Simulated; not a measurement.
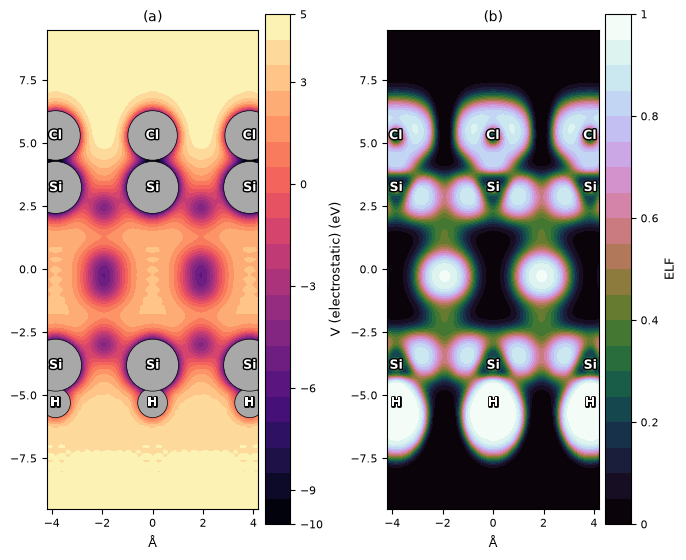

Si6HCl (slab). (a) electrostatic potential (local pseudopotential plus Hartree) felt by an electron; (b) ELF on the (010) plane of the calculation cell, a cut from vacuum to vacuum. Grey discs cover the atomic cores in the potential map.

The program warned that a starting moment wasn't kept; spin-polarised, but the moments vanished.

Method: DFT r2SCAN, scalar-relativistic, plane waves, PAW.

In a PAW calculation such maps are meaningful between the atoms, not at the nuclei.

> What does the map show?

- Atoms in the plane: H, Si and Cl.
- Si–H (1.49 Å): the ELF climbs to about 1 towards the hydrogen, as it does in any bond to H (a covalent bond by its length).
- Si–Cl (2.06 Å): the ELF peaks at about 0.85 between the atoms; a shared but strongly polarised pair.
- The ELF also peaks beside Cl, away from the bonds: lone-pair regions.

> Does the calculation give a band gap?

It is gapped, with a Kohn–Sham gap of 1.2 eV on the k-point mesh (the band edges may lie off the mesh, which would make the gap smaller).

A run of the r2SCAN relaxation behind this (8 atoms in its input) needed 3.5 min (wall time) on 2 threads of Intel Xeon Platinum 8375C (Ice Lake), with a peak memory of 1.5 GiB. The host was shared with other jobs. The program was a development build.
